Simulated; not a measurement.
**The substitutional impurity Si_Al in Al2O3 (R-3c) at charge +1**

Wanted: the geometry of Si_Al at charge +1 in Al2O3 (R-3c), and the states that it brings. We take a cell of 80 host atoms with 1 Al taken out and 1 Si put in.

Main program and level: unnamed code; plane-wave PAW DFT, PBEsol; relaxation and single points of a defect supercell at fixed charge in a uniform background.

## (1) The starting structure

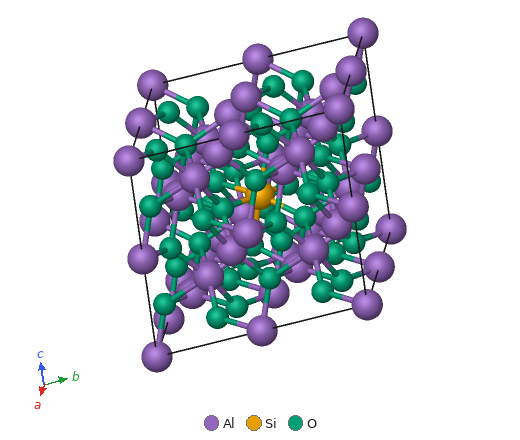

The starting structure, seen slightly off an axis (aluminium purple, silicon orange, oxygen teal). Bonds to atoms that aren't drawn are left out. Some periodic images of atoms are drawn too.

The cell holds 80 atoms: 31 Al, 1 Si and 48 O. Cell: a = 10.278 Å, b = 10.278 Å, c = 10.278 Å, α = 55.3°, β = 55.3°, γ = 55.3°. It derives from Al2O3 (space group R-3c). Nearest the centre at fractional (0.426, 0.426, 0.426): Si2 at 0.00 Å, O49 at 1.86 Å, O20 at 1.86 Å, O26 at 1.86 Å, O47 at 1.97 Å, O25 at 1.97 Å, O18 at 1.97 Å, Al1 at 2.66 Å. The cell carries charge +1.

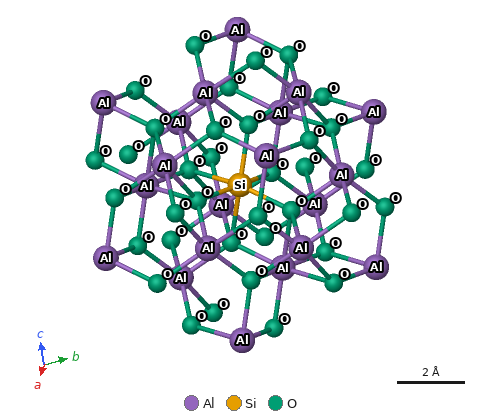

The atoms within 5 Å of the centre.

Coordinates:

```xyz
80
Lattice="4.7733 2.7559 8.6752 -4.7733 2.7559 8.6752 0.0000 -5.5117 8.6752" Properties=species:S:1:pos:R:3 pbc="T T T"
Al    0.0000    0.0000    8.4317
Si    0.0000    0.0000   11.0876
Al    0.0000    0.0000    1.9253
Al    0.0000    0.0000    4.5811
O     0.9268   -1.3779    5.4220
O     1.6567    0.1137    7.5908
O    -1.6567   -0.1137    5.4220
O     0.7299    1.4916    5.4220
O    -0.7299   -1.4916    7.5908
O    -0.9268    1.3779    7.5908
Al    0.0000   -2.7559   12.7694
Al    0.0000   -2.7559   15.4252
Al    0.0000   -2.7559    6.2629
Al    0.0000   -2.7559    8.9188
O     0.9268   -4.1338    9.7597
O     1.6567   -2.6422   11.9285
O    -1.6567   -2.8696    9.7597
O     0.7299   -1.2642    9.7597
O    -0.7299   -4.2475   11.9285
O    -0.9268   -1.3779   11.9285
Al   -2.3867    1.3779   12.7694
Al   -2.3867    1.3779   15.4252
Al   -2.3867    1.3779    6.2629
Al   -2.3867    1.3779    8.9188
O    -1.4598    0.0000    9.7597
O    -0.7299    1.4916   11.9285
O    -4.0434    1.2642    9.7597
O    -1.6567    2.8696    9.7597
O    -3.1166   -0.1137   11.9285
O    -3.3135    2.7559   11.9285
Al   -2.3867   -1.3779   17.1070
Al   -2.3867   -1.3779   19.7628
Al   -2.3867   -1.3779   10.6005
Al   -2.3867   -1.3779   13.2564
O    -1.4598   -2.7559   14.0973
O    -0.7299   -1.2642   16.2661
O    -4.0434   -1.4916   14.0973
O    -1.6567    0.1137   14.0973
O    -3.1166   -2.8696   16.2661
O    -3.3135    0.0000   16.2661
Al    2.3867    1.3779   12.7694
Al    2.3867    1.3779   15.4252
Al    2.3867    1.3779    6.2629
Al    2.3867    1.3779    8.9188
O     3.3135    0.0000    9.7597
O     4.0434    1.4916   11.9285
O     0.7299    1.2642    9.7597
O     3.1166    2.8696    9.7597
O     1.6567   -0.1137   11.9285
O     1.4598    2.7559   11.9285
Al    2.3867   -1.3779   17.1070
Al    2.3867   -1.3779   19.7628
Al    2.3867   -1.3779   10.6005
Al    2.3867   -1.3779   13.2564
O     3.3135   -2.7559   14.0973
O     4.0434   -1.2642   16.2661
O     0.7299   -1.4916   14.0973
O     3.1166    0.1137   14.0973
O     1.6567   -2.8696   16.2661
O     1.4598    0.0000   16.2661
Al    0.0000    2.7559   17.1070
Al    0.0000    2.7559   19.7628
Al    0.0000    2.7559   10.6005
Al    0.0000    2.7559   13.2564
O     0.9268    1.3779   14.0973
O     1.6567    2.8696   16.2661
O    -1.6567    2.6422   14.0973
O     0.7299    4.2475   14.0973
O    -0.7299    1.2642   16.2661
O    -0.9268    4.1338   16.2661
Al    0.0000    0.0000   21.4446
Al    0.0000    0.0000   24.1004
Al    0.0000    0.0000   14.9382
Al    0.0000    0.0000   17.5940
O     0.9268   -1.3779   18.4349
O     1.6567    0.1137   20.6037
O    -1.6567   -0.1137   18.4349
O     0.7299    1.4916   18.4349
O    -0.7299   -1.4916   20.6037
O    -0.9268    1.3779   20.6037
```

The host's dielectric constants go in as inputs: (3.29, 3.29, 3.26) for the electrons alone, (9.66, 9.66, 11.75) with the ions, from a response run on this crystal (DFPT, PBEsol) at that run's own cell.

The cell's shortest repeat is 9.5 Å.

## (2) Relaxation, PBEsol

Each atom starts 0.05 Å or so off its site in a random direction: a symmetric start keeps its symmetry, and would miss off-centre moves and Jahn–Teller distortions. Forces are taken at one point at (¼, ¼, ¼). The cell holds 1 electron fewer than the neutral one, with a uniform background that keeps it neutral on the whole.

Input file qp1.relax/input.yaml:

```yaml
crystal:
  lattice:
    - [2.38665266, 1.37793456, 4.33762254]
    - [-2.38665266, 1.37793456, 4.33762254]
    - [0.0, -2.75586912, 4.33762254]
  atoms:
    - { symbol: Al, position: [0.6479532, 0.6479532, 0.6479532] }
    - { symbol: Al, position: [0.8520468, 0.8520468, 0.8520468] }
    - { symbol: Al, position: [0.1479532, 0.1479532, 0.1479532] }
    - { symbol: Al, position: [0.3520468, 0.3520468, 0.3520468] }
    - { symbol: O, position: [0.44416831, 0.05583169, 0.75] }
    - { symbol: O, position: [0.94416831, 0.25, 0.55583169] }
    - { symbol: O, position: [0.05583169, 0.75, 0.44416831] }
    - { symbol: O, position: [0.75, 0.44416831, 0.05583169] }
    - { symbol: O, position: [0.25, 0.55583169, 0.94416831] }
    - { symbol: O, position: [0.55583169, 0.94416831, 0.25] }
  supercell: [2, 2, 2]
  defects: [{ substitution: { at: 1, symbol: Si } }]
total_charge: 1
basis:
  ecutwfc: 420
  xc_grid: 2
hamiltonian:
  xc: pbesol
  pseudopotentials: { kind: paw, paw: { folder: soft_1 }, xc_functional: pbe }
kpoints:
  mp_grid: { grid: [1, 1, 1], shift: [0.25, 0.25, 0.25] }
scf:
  occupations: { method: fixed }
  max_iter: 60
output:
  forces: true
  charged_corrections: { epsilon: [3.29, 3.29, 3.26], static_epsilon: [9.66, 9.66, 11.75] }
relax:
  f_tol: 0.02
  max_steps: 80
  random_displacement: { amplitude: 0.05, seed: 5255 }
checkpoint:
  write: "../qp1.relax.run"
  compress: false
  write_wavefunctions: true
  write_every: 100000
```

Run with:

```sh
> dft run input.yaml --threads 4 --pin off --max-ram 7536MiB --backend cpu --events-out ev --progress --plain --runs-dir out
```

Numbers of over 12 decimals in the logs are rounded to 6 here.

Output:

```text
[... repeated set-up lines and file paths are left out, and long positions are rounded to six places ...]
Engine: dft, aarch64-unknown-linux-gnu
Pseudopotentials: kind: paw
Pseudopotential: Al, paw, valence charge 3, recommended cutoff 420 eV (normal), soft_1/Al.paw
Pseudopotential: Si, paw, valence charge 4, recommended cutoff 420 eV (normal), soft_1/Si.paw
Pseudopotential: O, paw, valence charge 6, recommended cutoff 420 eV (normal), soft_1/O.paw
Functional definition: PBEsol
  exchange = pbesol_x
  correlation = pbesol_c
Crystal: 80 atoms, lattice volume = 684.717 Å³
Basis set: ecut = 420 eV, 13355 PW (Γ), exchange–correlation on 144×144×144 points (8 copies of the dense FFT grid, shifted against one another)
Bands: 272, of which v1, the nominal top of the filled ones, is band 192 counted from 1 (191 counted from 0)
Symmetry: 1 space group operations
k-points: 1
Non-local potential: Al, projectors of the file, l = 0: 2, l = 1: 2, l = 2: 1
Non-local potential: Si, projectors of the file, l = 0: 2, l = 1: 2, l = 2: 1
Non-local potential: O, projectors of the file, l = 0: 2, l = 1: 2, l = 2: 1
PAW form: soft (Blöchl's): semilocal exchange-correlation on the pseudo side does not see the compensation charge
PAW frozen core: Al, regenerated for the run's functional, and the local potential with it (the file was generated under x = pbe(κ = 0.804, μ = 0.219515), c = pbe(β = 0.066725))
PAW frozen core: Si, regenerated for the run's functional, and the local potential with it (the file was generated under x = pbe(κ = 0.804, μ = 0.219515), c = pbe(β = 0.066725))
PAW frozen core: O, regenerated for the run's functional, and the local potential with it (the file was generated under x = pbe(κ = 0.804, μ = 0.219515), c = pbe(β = 0.066725))
PAW one-centre angular grid: Al, 110 points (default); XC on 64 Gauss nodes
PAW one-centre angular grid: Si, 110 points (default); XC on 64 Gauss nodes
PAW one-centre angular grid: O, 110 points (default); XC on 64 Gauss nodes
Initial density: superposition of atomic densities (chi_scale 0.1, normalization cell, long waves kept (reshape's long-wave potential 0.04 eV rms))
Initial wavefunctions: pseudopotential atomic-orbital guess
Functional: x = pbesol(κ = 0.804, μ = 0.123457), c = pbesol(β = 0.046)
SCF iter   1: F=—  HF=-43963.554461 eV  |F-HF|=—  |Δ(HF+E_count)|=         —  Δρ=1.24e-1  dr2=1.01e2  ethr=3.10e-3  ⟨swp⟩=5.0  Hψ=826  notcnv=0  defer=78
preconditioner: auto → Resta (q_TF=auto, 2.478 Å⁻¹)  ε∞=3.3  [insulator: Δε(μ)=6.970 eV  Ē_g=18.338 eV  n_scr=174 (ndim 8)  ℏωp=27.8 eV  f_vac=0.000  ε∞_Penn≈3.3]
SCF iter   2: F=—  HF=-43935.984935 eV  |F-HF|=—  |Δ(HF+E_count)|=    2.76e1  Δρ=4.26e-2  dr2=6.38e0  ethr=3.10e-3  ⟨swp⟩=3.0  Hψ=480  notcnv=0  defer=78
SCF iter   3: F=—  HF=-43934.576216 eV  |F-HF|=—  |Δ(HF+E_count)|=    1.41e0  Δρ=2.13e-2  dr2=1.78e0  ethr=1.66e-3  ⟨swp⟩=2.0  Hψ=282  notcnv=0  defer=78
SCF iter   4: F=—  HF=-43934.259066 eV  |F-HF|=—  |Δ(HF+E_count)|=   3.17e-1  Δρ=1.76e-3  dr2=1.34e-2  ethr=4.63e-4  ⟨swp⟩=4.0  Hψ=387  notcnv=0  defer=78
SCF iter   5: F=—  HF=-43934.264799 eV  |F-HF|=—  |Δ(HF+E_count)|=   5.73e-3  Δρ=1.12e-3  dr2=5.89e-3  ethr=3.50e-6  ⟨swp⟩=2.0  Hψ=392  notcnv=0  defer=78
SCF iter   6: F=—  HF=-43934.264617 eV  |F-HF|=—  |Δ(HF+E_count)|=   1.82e-4  Δρ=2.18e-4  dr2=2.88e-4  ethr=1.53e-6  ⟨swp⟩=2.0  Hψ=451  notcnv=0  defer=78
SCF iter   7: F=—  HF=-43934.264749 eV  |F-HF|=—  |Δ(HF+E_count)|=   1.32e-4  Δρ=6.92e-5  dr2=2.95e-5  ethr=7.49e-8  ⟨swp⟩=2.0  Hψ=341  notcnv=0  defer=78
SCF iter   8: F=-43934.264750 eV  HF=-43934.264755 eV  |F-HF|=5.78e-6  |Δ(HF+E_count)|=   6.40e-6  Δρ=4.18e-5  dr2=8.80e-6  ethr=2.60e-9  ⟨swp⟩=4.0  Hψ=804  notcnv=0
SCF 1 converged in 8 iterations: F = -43934.264750 eV  dr2 = 8.80e-6
  greatest PAW one-centre occupation: 0.858 electrons in one spin orbital (limit 2), on the O atom at site 17 (counted from 0), in its partial waves of l = 0
relax step   1: F+E_penalty+E_count = -43934.26474961 eV  Δ(F+E_penalty+E_count) = +0.000e0 eV  max|allowed force component| = 2.373e0 eV/Å  Δτ_max = 0.0000 Å  (8 SCF iters, dr2 threshold 1.00e-5 eV, accepted)
[... the SCF cycles and remarks between the steps are left out from here to the last step ...]
relax step   2: F+E_penalty+E_count = -43935.77881930 eV  Δ(F+E_penalty+E_count) = -1.514e0 eV  max|allowed force component| = 1.467e0 eV/Å  Δτ_max = 0.0668 Å  (5 SCF iters, dr2 threshold 1.00e-4 eV, accepted)
relax step   3: F+E_penalty+E_count = -43936.76354095 eV  Δ(F+E_penalty+E_count) = -9.847e-1 eV  max|allowed force component| = 8.859e-2 eV/Å  Δτ_max = 0.0913 Å  (6 SCF iters, dr2 threshold 1.00e-4 eV, accepted)
relax step   4: F+E_penalty+E_count = -43936.76616516 eV  Δ(F+E_penalty+E_count) = -2.624e-3 eV  max|allowed force component| = 3.063e-2 eV/Å  Δτ_max = 0.0063 Å  (5 SCF iters, dr2 threshold 4.91e-7 eV, accepted)
SCF iter   1: F=—  HF=-43936.765824 eV  |F-HF|=—  |Δ(HF+E_count)|=         —  Δρ=7.78e-5  dr2=4.45e-5  ethr=1.17e-7  ⟨swp⟩=4.0  Hψ=532  notcnv=0  defer=78
SCF iter   2: F=—  HF=-43936.766283 eV  |F-HF|=—  |Δ(HF+E_count)|=   4.59e-4  Δρ=4.01e-5  dr2=1.29e-5  ethr=1.16e-8  ⟨swp⟩=2.0  Hψ=424  notcnv=0  defer=78
SCF iter   3: F=—  HF=-43936.766279 eV  |F-HF|=—  |Δ(HF+E_count)|=   3.94e-6  Δρ=1.63e-5  dr2=1.29e-6  ethr=3.37e-9  ⟨swp⟩=2.0  Hψ=340  notcnv=0  defer=78
SCF iter   4: F=—  HF=-43936.766278 eV  |F-HF|=—  |Δ(HF+E_count)|=   3.12e-7  Δρ=3.91e-6  dr2=1.04e-7  ethr=3.37e-10  ⟨swp⟩=2.0  Hψ=388  notcnv=0  defer=78
SCF iter   5: F=-43936.766278 eV  HF=-43936.766278 eV  |F-HF|=3.60e-9  |Δ(HF+E_count)|=   1.95e-8  Δρ=1.04e-6  dr2=6.14e-9  ethr=2.60e-11  ⟨swp⟩=4.0  Hψ=661  notcnv=0
SCF 5 converged in 5 iterations: F = -43936.766278 eV  dr2 = 6.14e-9
relax step   5: F+E_penalty+E_count = -43936.76627847 eV  Δ(F+E_penalty+E_count) = -1.133e-4 eV  max|allowed force component| = 1.540e-3 eV/Å  Δτ_max = 0.0016 Å  (5 SCF iters, accepted)
NSCF: frozen V_eff on 1 k-points
the band table was solved once a step of the walk had ended and its energy, with any forces and stress, was formed, with the checks that follow a solve (1422 applications of the Hamiltonian). They found nothing against the state; [...]
SCF converged after 5 iterations
Free energy (F): -43936.766278 eV
Harris-Foulkes:  -43936.766278 eV  (|F-HF|=3.60e-9)
Internal energy: -43936.766278 eV  (E = F + TS)
E sigma→0 (E₀):  -43936.766278 eV
Fermi energy:    7.496181 eV
--- Per-component energies (eV) ---
  E_band       = 452.153235
  E_kinetic    = 9090.685284
  E_local      = -15724.939439  (includes V_loc(G=0)·N_el)
  E_nonlocal   = 2832.686954
  E_hartree    = 5946.096862
  E_xc         = -4686.505417
  E_vxc        = -5417.696344  (∫ρ·V_xc dr)
  E_paw        = -22217.098387  (= ΣΔE_a)
  E_vpaw       = -2220.815504  (= ΣTr[D̂ρ^β])
  E_aug_tail   = 0.038039  (compensation charges beyond the density's cutoff)
  E_ewald      = -19180.048866
  E_core_change = 2.318691  (= ΣΔE_core)
  E_smearing   = -0.000000  (= −TS)
  E_closure    = 0.000000  (closes the sum)
  E_deformation_potential = 18.561829  (in the stress; not in F)
  Σ components = -43936.766278   (vs F -43936.766278, Δ=0.00e0)
--- Forces (eV/Å), atoms counted from 1 ---
  atom   1  Al     0.00017823     0.00005616    -0.00126380
  atom   2  Si    -0.00025576     0.00046854     0.00121322
  [... 15 atoms left out ...]
  atom  18  O      0.00032617    -0.00085341     0.00043335
  [... 1 atom left out ...]
  atom  20  O      0.00068611     0.00078858     0.00041545
  [... 4 atoms left out ...]
  atom  25  O     -0.00077213     0.00010050     0.00012821
  atom  26  O      0.00073758    -0.00102032     0.00019242
  [... 20 atoms left out ...]
  atom  47  O      0.00043184     0.00060712     0.00029156
  [... 1 atom left out ...]
  atom  49  O     -0.00079131    -0.00033581     0.00007584
  [... 3 atoms left out ...]
  atom  53  Al    -0.00043635     0.00024520     0.00088295
  [... 9 atoms left out ...]
  atom  63  Al     0.00013410    -0.00017771     0.00057028
  [... 17 atoms left out ...]
  max |Σ_I F_I| component: 1.70e-6 eV/Å
--- Charged-cell corrections in eV (Makov–Payne, q = +1.000 e, ε = [9.660, 9.660, 11.750]) ---
  F (periodic)     = -43936.766278  (uncorrected; the corrections below are reported, never added to it)
  E_corr1          = +0.228800  (monopole, q²α_M/2ε̄L, of the cell on which ε is isotropic)
  F Makov-Payne    = -43936.537479  (F + E_corr1; no measured alignment; for a localised charge, not one spread in a band: unchecked)
  no potential alignment in this run, which stands beside a crystal: run the host's input off dft write-host-input, and read the two finished runs by dft place-levels (neither reads a slab, a wire or a sheet, whose cell leaves a vacuum)
--- Band table (eV) ---
  k-point 0: bands = ["-11.7671", "-11.1761", "-10.8113", "-10.5798", [... 264 left out ...] "20.4884", "20.5324", "20.5519", "20.6247"]
--- Relaxed structure (5 steps of the walk, 5 accepted, 0 SCFs on fresh bases) ---
  F+E_penalty+E_count = -43936.76627847 eV   max|allowed force component| = 1.540e-3 eV/Å
  atoms:
    - { symbol: Al, position: [0.322026, 0.322033, 0.322145] }
    - { symbol: Si, position: [0.424124, 0.424125, 0.424243] }
    [... 15 atoms left out ...]
    - { symbol: O, position: [0.376235, 0.228847, 0.525194] }
    [... 1 atom left out ...]
    - { symbol: O, position: [0.288064, 0.467043, 0.614418] }
    [... 4 atoms left out ...]
    - { symbol: O, position: [0.228843, 0.525082, 0.376352] }
    - { symbol: O, position: [0.467037, 0.614307, 0.288182] }
    [... 20 atoms left out ...]
    - { symbol: O, position: [0.525078, 0.376238, 0.228961] }
    [... 1 atom left out ...]
    - { symbol: O, position: [0.614301, 0.288073, 0.467155] }
    [... 3 atoms left out ...]
    - { symbol: Al, position: [0.575040, 0.072006, 0.575628] }
    [... 9 atoms left out ...]
    - { symbol: Al, position: [0.575508, 0.575044, 0.072125] }
    [... 17 atoms left out ...]
```

Run time: 70 s. Hardware: 4 threads of Arm Neoverse N1, shared host; peak memory 1.4 GiB.

Relaxation path:

```csv
step,energy less that of the first step (eV),largest force component (eV/Å)
1,0.0000,2.3733
2,-1.5141,1.4668
3,-2.4988,0.0886
4,-2.5014,0.0306
5,-2.5015,0.0015
```

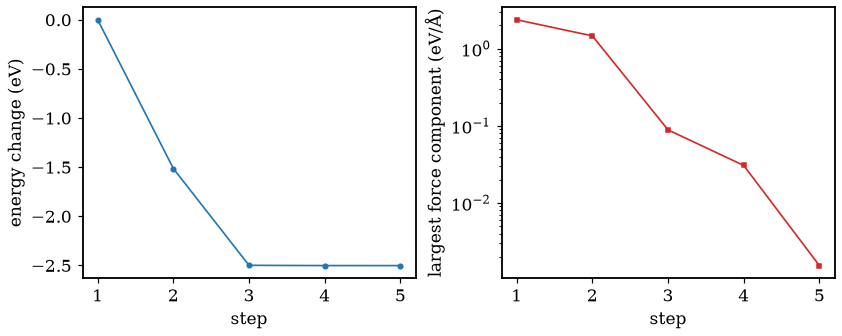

Energy and largest force along the relaxation.

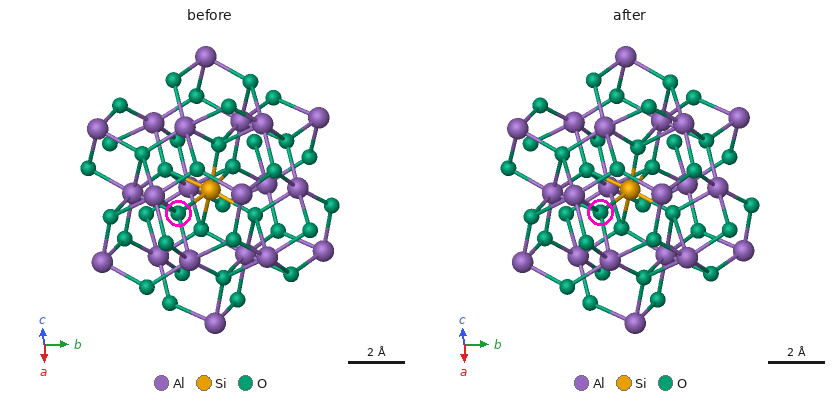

Before and after: the atoms that start within 5 Å of the centre. O49, which moves most, is ringed if it is among them.

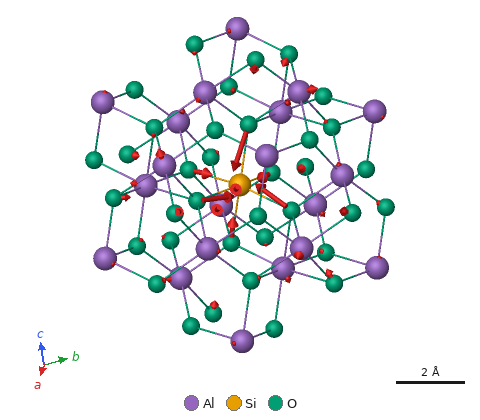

Displacements in the relaxation from the typed sites near the centre, exaggerated, the mean shift taken out; the longest in the cell stands for 0.12 Å.

The atoms that moved most (Å, from the sites as typed, ahead of the random displacement, the mean shift of all atoms taken out):

```csv
atom,dx,dy,dz,length
O49,-0.100,0.026,-0.053,0.116
O20,0.073,0.073,-0.053,0.116
O26,0.027,-0.099,-0.053,0.116
O25,0.046,0.004,0.040,0.061
O47,-0.019,-0.042,0.040,0.061
O18,-0.026,0.038,0.040,0.061
Al1,0.000,0.000,-0.055,0.055
Si2,0.000,0.000,-0.054,0.054
```

The largest force component ends at 0.0015 eV/Å, within the tolerance of 0.02 eV/Å. The energy fell by 2.50 eV, counted from the randomly displaced start.

Neighbours of Si2 at the end:

```csv
atom,distance (Å)
O49,1.772
O20,1.772
O26,1.772
O18,1.877
O47,1.877
O25,1.877
Al1,2.657
Al63,2.807
Al53,2.807
Al33,2.807
```

(Continued in part 2 of 2.)

[Logs are printed without paths, hosts, clocks, repeated set-up lines and the standing remarks that a program may print on its own settings, such as how far it seeks lower states.]

[Hosts, paths, dates, database ids (printed as entryN), source tags and the programs' standing remarks are cut or masked in the printed files.]

[A defect's name tells the site on which it was built; relaxed atoms can leave that site.]

[For some hosts the program warned that the k-mesh of the response run may be too coarse for force constants and the static dielectric constant; such warnings are not shown here.]
